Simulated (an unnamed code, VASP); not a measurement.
# MgTe: VASP beside the unnamed code

Aim: how closely do two programs agree when they are given the same cell, functional and k mesh? The cell comes out of the VASP series on this material, whose earlier steps may have relaxed, scaled or displaced it; both programs get it as it stands.

Main program and level: unnamed code; plane waves, with VASP 6.6.1 beside it; relaxation of cell and atoms at LDA.

### 1. The starting structure

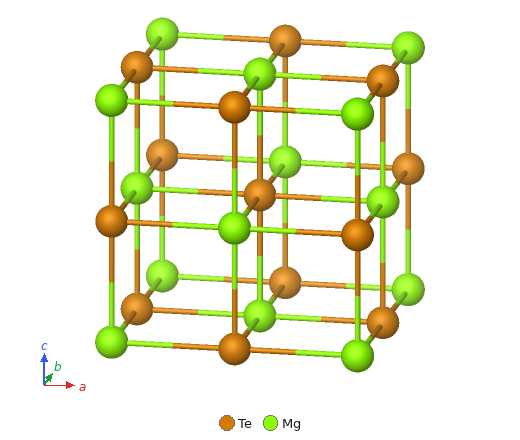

Start, viewed slightly off an axis; tellurium orange, magnesium green. This picture shows the conventional cell, with its axes. Some periodic images of atoms are drawn too.

As a file:

```cif
data_structure
_symmetry_space_group_name_H-M 'Fm-3m'
_symmetry_Int_Tables_number 225
_cell_length_a 5.8430
_cell_length_b 5.8430
_cell_length_c 5.8430
_cell_angle_alpha 90.000
_cell_angle_beta 90.000
_cell_angle_gamma 90.000
_cell_volume 199.48
loop_
_atom_site_label
_atom_site_type_symbol
_atom_site_symmetry_multiplicity
_atom_site_Wyckoff_symbol
_atom_site_fract_x
_atom_site_fract_y
_atom_site_fract_z
_atom_site_occupancy
Te1 Te 4 b 0.50000 0.00000 0.00000 1
Mg1 Mg 4 a 0.00000 0.00000 0.00000 1
```

### 2. VASP: relaxation of cell and atoms, LDA

The relaxed volume is the usual yardstick between codes: its relative difference is about their pressure difference at one cell divided by the bulk modulus.

Lines of VASP's logs that name or quote its potential files are left out.

INCAR reads:

```
SYSTEM = MgTe
PREC = Accurate
ENCUT = 450
EDIFF = 1E-06
NELM = 100
ISMEAR = 0
SIGMA = 0.03
LREAL = .FALSE.
ALGO = Normal
GGA = CA
NBANDS = 10
LORBIT = 11
LWAVE = .FALSE.
LCHARG = .FALSE.
KPAR = 4
IBRION = 2
NSW = 50
ISIF = 3
EDIFFG = -0.006
```

POSCAR reads:

```
MgTe
1.0
    0.0000000000      2.9214945658      2.9214945658
    2.9214945658      0.0000000000      2.9214945658
    2.9214945658      2.9214945658      0.0000000000
Te Mg
1 1
Direct
    0.5000000000      0.5000000000      0.5000000000
    0.0000000000      0.0000000000      0.0000000000
```

KPOINTS reads:

```
Automatic mesh
0
Gamma
6 6 6
0 0 0
```

The projector-augmented-wave data sets are Te and Mg (LDA family, release 64).

On the command line:

```console
> mpirun -np 4 vasp_std
```

Numbers of over 12 decimals in the logs are rounded to 6 here.

What it wrote:

```text
[banner, memory and clock lines left out]
running    4 mpi-ranks, on    1 nodes
 distrk:  each k-point on    1 cores,    4 groups
 distr:  one band on    1 cores,    1 groups

 POSCAR found type information on POSCAR TeMg
 POSCAR found :  2 types and       2 ions
 LDA part: xc-table for (Slater(with rela. corr.)+CA(PZ))
 , standard interpolation
 POSCAR, INCAR and KPOINTS ok, starting setup
 FFT: planning ... GRIDC
 FFT: planning ... GRID_SOFT
 FFT: planning ... GRID
 WAVECAR not read
 entering main loop
       N       E                     dE             d eps       ncg     rms          rms(c)
DAV:   1     0.197676487950E+02    0.19768E+02   -0.29144E+03   320   0.544E+02
DAV:   2    -0.640723569437E+01   -0.26175E+02   -0.25571E+02   414   0.851E+01
DAV:   3    -0.753906463309E+01   -0.11318E+01   -0.11305E+01   402   0.198E+01
DAV:   4    -0.754947173682E+01   -0.10407E-01   -0.10407E-01   406   0.237E+00
DAV:   5    -0.754959255611E+01   -0.12082E-03   -0.12082E-03   374   0.218E-01    0.347E+00
DAV:   6    -0.736759509385E+01    0.18200E+00   -0.26515E-01   350   0.196E+00    0.228E+00
DAV:   7    -0.732387535629E+01    0.43720E-01   -0.17895E-01   366   0.164E+00    0.825E-01
DAV:   8    -0.732187591991E+01    0.19994E-02   -0.75342E-03   366   0.474E-01    0.241E-01
DAV:   9    -0.732181519289E+01    0.60727E-04   -0.33767E-04   368   0.112E-01    0.696E-02
DAV:  10    -0.732181282771E+01    0.23652E-05   -0.15066E-05   382   0.222E-02    0.331E-02
DAV:  11    -0.732181204469E+01    0.78303E-06   -0.39912E-06   374   0.905E-03
   1 F= -.73218120E+01 E0= -.73218120E+01  d E =-.732181E+01
 curvature:   0.00 expect dE= 0.000E+00 dE for cont linesearch  0.000E+00
 trial: gam= 0.00000 g(F)=  0.155E-62 g(S)=  0.145E-05 ort = 0.000E+00 (trialstep = 0.100E+01)
 search vector abs. value=  0.145E-05
 reached required accuracy - stopping structural energy minimisation
```

From OUTCAR (step 2):

```text
ion  position               nearest neighbor table
   1  0.500  0.500  0.500-   2 2.92   2 2.92   2 2.92   2 2.92   2 2.92   2 2.92
   2  0.000  0.000  0.000-   1 2.92   1 2.92   1 2.92   1 2.92   1 2.92   1 2.92

  LATTYP: Found a face centered cubic cell.
 ALAT       =     5.8429891316

 Subroutine GETGRP returns: Found 48 space group operations
 (whereof 48 operations were pure point group operations)

The static configuration has the point symmetry O_h .

 Found     16 irreducible k-points:

   k-points           NKPTS =     16   k-points in BZ     NKDIM =     16   number of bands    NBANDS=     10

   dimension x,y,z NGX =    30 NGY =   30 NGZ =   30
   dimension x,y,z NGXF=    60 NGYF=   60 NGZF=   60

   ENCUT  =  450.0 eV  33.07 Ry    5.75 a.u.   7.15  7.15  7.15*2*pi/ulx,y,z

   NELECT =       8.0000    total number of electrons

 k-points in reciprocal lattice and weights: Automatic mesh
   0.00000000  0.00000000  0.00000000       0.005
   0.16666667  0.00000000  0.00000000       0.037
   0.33333333  0.00000000  0.00000000       0.037
   0.50000000  0.00000000  0.00000000       0.019
   0.16666667  0.16666667  0.00000000       0.028
   0.33333333  0.16666667  0.00000000       0.111
   0.50000000  0.16666667  0.00000000       0.111
  -0.33333333  0.16666667  0.00000000       0.111
  -0.16666667  0.16666667  0.00000000       0.056
[...]
-0.33333333  0.33333333  0.16666667       0.111
  -0.33333333  0.50000000  0.16666667       0.056

 average (electrostatic) potential at core
       1 -89.1891       2 -36.9168

 E-fermi :   5.0974

 k-point     1 :       0.0000    0.0000    0.0000
  band No.  band energies     occupation
      1      -6.8081      2.00000
      2       4.9492      2.00000
      3       4.9492      2.00000
      4       4.9492      2.00000
      5       7.3206      0.00000
      6      10.8923      0.00000
      7      10.8923      0.00000
      8      10.8923      0.00000
      9      13.2209      0.00000
    ...

 k-point     2 :       0.1667    0.0000    0.0000
  band No.  band energies     occupation
      1      -6.5625      2.00000
      2       3.0478      2.00000
      3       4.7817      2.00000
      4       4.7817      2.00000
      5       8.4086      0.00000
      6      10.9214      0.00000
      7      10.9214      0.00000
      8      10.9422      0.00000
      9      11.9403      0.00000
    ...

 k-point     3 :       0.3333    0.0000    0.0000
  band No.  band energies     occupation
      1      -5.9545      2.00000
      2       0.7857      2.00000
      3       4.5038      2.00000
      4       4.5038      2.00000
      5       8.2703      0.00000
      6       9.7814      0.00000
      7       9.7814      0.00000
      8      11.4689      0.00000
      9      13.4325      0.00000
    ...

  Total        0.0044731      0.0044731      0.0044731      0.0000000      0.0000000     -0.0000000
  in kB        0.1437060      0.1437060      0.1437060      0.0000000      0.0000000     -0.0000000
  external PRESSURE =       0.1437060 kB  Pullay stress =       0.0000000 kB

  energy-cutoff  :      450.00
  volume of cell :       49.87
      direct lattice vectors                 reciprocal lattice vectors
     0.000000000  2.921494566  2.921494566    -0.171145278  0.171145278  0.171145278
     2.921494566  0.000000000  2.921494566     0.171145278 -0.171145278  0.171145278
     2.921494566  2.921494566  0.000000000     0.171145278  0.171145278 -0.171145278

 POSITION                                       TOTAL-FORCE (eV/Angst)
 -----------------------------------------------------------------------------------
      2.92149      2.92149      2.92149         0.000000     -0.000000     -0.000000
      0.00000      0.00000      0.00000        -0.000000      0.000000      0.000000
 -----------------------------------------------------------------------------------
    total drift:                               -0.000000     -0.000000      0.000000

  FREE ENERGIE OF THE ION-ELECTRON SYSTEM (eV)
  ---------------------------------------------------
  free  energy   TOTEN  =        -7.3218120447 eV

  energy  without entropy=       -7.3218120447  energy(sigma->0) =       -7.32181204

 reached required accuracy - stopping structural energy minimisation

 total charge
# of ion       s       p       d       tot
------------------------------------------
    1        1.350   2.163   0.016   3.529
    2        0.157   0.125   0.029   0.310
--------------------------------------------------
tot          1.507   2.288   0.045   3.839

[... 3 further parts left out ...]
```

### 3. The unnamed code: relaxation of cell and atoms, LDA

The unnamed code runs on its default PAW (the set named soft_2) files.

The same cell, functional (in two slightly different forms), mesh and smearing now go to the unnamed code, which takes its cutoff from its data sets.

input.yaml reads:

```yaml
crystal:
  lattice:
    - [0.0, 2.9214945658, 2.9214945658]
    - [2.9214945658, 0.0, 2.9214945658]
    - [2.9214945658, 2.9214945658, 0.0]
  atoms:
    - { symbol: Te, position: [0.5, 0.5, 0.5] }
    - { symbol: Mg, position: [0.0, 0.0, 0.0] }
hamiltonian:
  xc: lda
  pseudopotentials: { kind: paw }
kpoints:
  mp_grid: { grid: [6, 6, 6] }
scf:
  occupations: { method: gaussian, width: 0.03 }
relax:
  f_tol: 0.01
  max_steps: 60
  cell: { stress_tol: 0.05 }
output:
  forces: true
  stress: true
  write_density: true
  write_potential: true
  elf: true
  volumetric_format: npy
```

On the command line:

```console
> dft run input.yaml --threads 4 --pin off --max-ram 9216MiB --backend cpu --events-out ev --progress --plain --runs-dir out
```

What it wrote:

```text
Engine: dft, aarch64-unknown-linux-gnu
Pseudopotentials: kind: paw
Pseudopotential: Te, paw, valence charge 16, recommended cutoff 420 eV (normal), Te.paw
Pseudopotential: Mg, paw, valence charge 10, recommended cutoff 420 eV (normal), Mg.paw
Functional definition: SPW92
  exchange = slater_x
  correlation = pw_c
Crystal: 2 atoms, lattice volume = 49.871 Å³
Basis set: ecut = 420 eV, 941 PW (Γ)
Bands: 17, of which v1, the nominal top of the filled ones, is band 13 counted from 1 (12 counted from 0)
Symmetry: 48 space group operations
Space group: Fm-3m (ITA 225), of the structure as read, at distance tolerance 3.7e-5 Å
k-points: 16 of 216
Non-local potential: Te, projectors of the file, l = 0: 2, l = 1: 2, l = 2: 2, l = 3: 2
Non-local potential: Mg, projectors of the file, l = 0: 3, l = 1: 2, l = 2: 1
PAW form: soft (Blöchl's): semilocal exchange-correlation on the pseudo side does not see the compensation charge
PAW frozen core: Te, regenerated for the run's functional, and the local potential with it (the file was generated under x = pbe(κ = 0.804, μ = 0.219515), c = pbe(β = 0.066725))
PAW frozen core: Mg, regenerated for the run's functional, and the local potential with it (the file was generated under x = pbe(κ = 0.804, μ = 0.219515), c = pbe(β = 0.066725))
PAW one-centre angular grid: Te, 590 points (default); XC on 64 Gauss nodes
PAW one-centre angular grid: Mg, 110 points (default); XC on 64 Gauss nodes
Initial density: superposition of atomic densities (neutral atoms: chi_scale 0, normalization atom), corrected by the library's trained network
Initial wavefunctions: pseudopotential atomic-orbital guess
Functional: x = slater, c = lda
SCF iter   1: F=—  HF=-8730.494168 eV  |F-HF|=—  |Δ(HF+E_count)|=         —  Δρ=5.45e-3  dr2=4.89e-3  ethr=1.77e-3  ⟨swp⟩=6.0  Hψ=1453  notcnv=0
preconditioner: auto → none  [insulator: Δε(μ)=0.384 eV  Ē_g=9.768 eV  σ=0.030 eV  W_gap=1.00  n_scr=14 (ndim 8)  ℏωp=14.9 eV  f_vac=0.000  D(μ)=0.00/eV (n_scr^D=0)  ε∞_Penn≈3.3]
SCF iter   2: F=—  HF=-8730.488741 eV  |F-HF|=—  |Δ(HF+E_count)|=   5.43e-3  Δρ=2.18e-3  dr2=9.17e-4  ethr=1.88e-5  ⟨swp⟩=2.0  Hψ=665  notcnv=0
SCF iter   3: F=—  HF=-8730.488442 eV  |F-HF|=—  |Δ(HF+E_count)|=   2.99e-4  Δρ=3.90e-4  dr2=8.30e-5  ethr=3.53e-6  ⟨swp⟩=2.0  Hψ=477  notcnv=0
SCF iter   4: F=—  HF=-8730.488407 eV  |F-HF|=—  |Δ(HF+E_count)|=   3.53e-5  Δρ=1.38e-4  dr2=6.07e-6  ethr=3.19e-7  ⟨swp⟩=2.0  Hψ=416  notcnv=0
SCF iter   5: F=—  HF=-8730.488407 eV  |F-HF|=—  |Δ(HF+E_count)|=   9.02e-8  Δρ=4.97e-5  dr2=8.29e-7  ethr=2.34e-8  ⟨swp⟩=1.0  Hψ=272  notcnv=0
SCF iter   6: F=-8730.488407 eV  HF=-8730.488407 eV  |F-HF|=2.53e-8  |Δ(HF+E_count)|=   1.58e-7  Δρ=9.34e-6  dr2=3.45e-8  ethr=3.85e-10  ⟨swp⟩=6.9  Hψ=1813  notcnv=0
SCF 1 converged in 6 iterations: F = -8730.488407 eV  dr2 = 3.45e-8
  greatest PAW one-centre occupation: 1.000 electrons in one spin orbital (limit 2), on the Mg atom at site 1 (counted from 0), in its partial waves of l = 0
relax step   1: F+E_penalty+E_count = -8730.48840663 eV  Δ(F+E_penalty+E_count) = +0.000e0 eV  max|allowed force component| = 7.652e-29 eV/Å  Δτ_max = 0.0000 Å  P = +0.134 GPa  Ω = 49.871 Å³  (6 SCF iters, dr2 threshold 1.00e-7 eV, accepted)
[...]
relax step   2: F+E_penalty+E_count = -8730.48842137 eV  Δ(F+E_penalty+E_count) = -1.475e-5 eV  max|allowed force component| = 3.353e-30 eV/Å  Δτ_max = 0.0000 Å  P = -0.058 GPa  Ω = 50.051 Å³  energy of the carried Pulay correction = -2.740e-5 eV  (4 SCF iters, dr2 threshold 4.47e-8 eV, accepted)
[...]
relax step   3: F+E_penalty+E_count = -8730.48843978 eV  Δ(F+E_penalty+E_count) = -1.841e-5 eV  max|allowed force component| = 9.401e-30 eV/Å  Δτ_max = 0.0000 Å  P = -0.000 GPa  Ω = 49.996 Å³  energy of the carried Pulay correction = -1.906e-5 eV  (3 SCF iters, dr2 threshold 8.53e-9 eV, accepted)
[...]
relax step   4: F+E_penalty+E_count = -8730.48846622 eV  Δ(F+E_penalty+E_count) = -2.644e-5 eV  max|allowed force component| = 7.067e-30 eV/Å  Δτ_max = 0.0000 Å  P = -0.000 GPa  Ω = 49.996 Å³  stress off target by 2.56e-4 GPa  SCF on the basis re-selected at this cell (its energy is not comparable with the rows above)  (5 SCF iters)
basis re-selected at this cell: Δ(F+E_penalty+E_count) = -2.644e-5 eV, ΔP = +0.000 GPa vs the last step (what re-selecting the basis moved, of the pressure what is left beyond the Pulay correction that the steps carried, after the strain that the cell walked since its last selection, with what the two solves' SCF thresholds leave and, on support functions, any second-order correction that the steps lacked; it is no m [...]
SCF converged after 5 iterations
Free energy (F): -8730.488466 eV
Harris-Foulkes:  -8730.488466 eV  (|F-HF|=5.46e-12)
Internal energy: -8730.488466 eV  (E = F + TS)
E sigma→0 (E₀):  -8730.488466 eV
Fermi energy:    8.271964 eV
--- Per-component energies (eV) ---
  E_band       = -589.387814
  E_kinetic    = 259.847134
  E_local      = -2732.109364  (includes V_loc(G=0)·N_el)
  E_nonlocal   = -207.950233
  E_hartree    = 1323.991584
  E_xc         = -153.756067
  E_vxc        = -143.778260  (∫ρ·V_xc dr)
  E_paw        = -4782.457521  (= ΣΔE_a)
  E_vpaw       = -413.379989  (= ΣTr[D̂ρ^β])
  E_aug_tail   = -0.000199  (compensation charges beyond the density's cutoff)
  E_ewald      = -2438.882941
  E_core_change = 0.829141  (= ΣΔE_core)
  E_smearing   = -0.000000  (= −TS)
  E_closure    = -0.000000  (closes the sum)
  Σ components = -8730.488466   (vs F -8730.488466, Δ=0.00e0)
--- Forces (eV/Å), atoms counted from 1 ---
  atom   1  Te     0.00000000    -0.00000000    -0.00000000
  atom   2  Mg    -0.00000000     0.00000000     0.00000000
  max |Σ_I F_I| component: 1.32e-29 eV/Å
--- Stress (GPa, compression-positive) ---
       -0.000256      -0.000000      -0.000000
       -0.000000      -0.000256      -0.000000
        0.000000      -0.000000      -0.000256
  P = ⅓ Tr σ = -0.0003 GPa (-0.003 kbar)
--- Band table (eV; the first three rows and the last of 16) ---
  k-point 0: bands = [... 9 lower, -3.6914, 8.0807, 8.0807, 8.0807, 10.4040, 14.0905, 14.0905, 14.0905]
  k-point 1: bands = [... 9 lower, -3.4481, 6.1830, 7.9148, 7.9148, 11.5151, 14.0995, 14.1092, 14.1092]
  k-point 2: bands = [... 9 lower, -2.8477, 3.9374, 7.6392, 7.6392, 11.4036, 12.9593, 12.9593, 14.6010]
  k-point 15: bands = [... 9 lower, -2.0465, 4.1436, 5.2514, 5.3446, 10.3998, 12.8083, 14.6513, 16.4916]
--- Relaxed structure (3 steps of the walk, 3 accepted, 1 SCFs on fresh bases) ---
  F+E_penalty+E_count = -8730.48846622 eV   max|allowed force component| = 7.067e-30 eV/Å   (the final SCF, on the basis selected at the relaxed cell)
  cell:  # Å, volume = 49.9962 Å³
    - [0, 2.923944, 2.923944]
    - [2.923944, 0, 2.923944]
    - [2.923944, 2.923944, 0]
  atoms:
    - { symbol: Te, position: [0.5, 0.5, 0.5] }
    - { symbol: Mg, position: [0, 0, 0] }
```

The job ended after 1.2 s (4 threads of Arm Neoverse V1, shared host; peak memory 0.32 GiB; 3.6 s of CPU time).

### 4. Differences

Known differences besides the PAW data sets themselves: the two LDA forms differ slightly; both relaxations stop at a tolerance, which leaves soft axes loose, and VASP keeps its plane-wave basis; the data sets hold 26 valence electrons in the unnamed code (default PAW (the set named soft_2) files) and 8 in VASP; the cutoff is 420 eV in the unnamed code and 450 eV in VASP; the unnamed code makes its cores anew for this functional, VASP keeps those of its LDA data sets; the unnamed code adds a Pulay correction to the stress that steers its cell, VASP none. Total energies have different zeros and are not compared.

Compared:

```tsv
quantity	unnamed code	VASP	difference
volume (Å³)	50.00	49.87	+0.25 %
edge a after relaxation, in the typed setting (Å)	4.135	4.132	+0.08 %
```

The walks stopped with 0.00 GPa left in the unnamed code and 0.01 GPa in VASP; each walk ends within a tolerance, so the volume difference is uncertain by about these residues over the bulk modulus, most in soft cells.

### 5. Summary of results

| Quantity | Value |
| --- | --- |
| difference in volume (relaxation of cell and atoms, LDA) | 0.25 % |

**Reading.** The difference in volume is 0.25 % (relaxation of cell and atoms, LDA), within the 1.2 % picked in this series as the mark of a large difference, as far as the stopping tolerances let one tell. Differences of this kind measure data sets and numerical settings, not the functional's error against experiment.

[Lines on the potential files, build, host, timing and source positions are cut from VASP's logs without a mark.]

[Logs are printed without paths, hosts, clocks, repeated set-up lines and the standing remarks that a program may print on its own settings, such as how far it seeks lower states.]

[Hosts, paths, dates, database ids (printed as entryN), source tags and the programs' standing remarks are cut or masked in the printed files.]
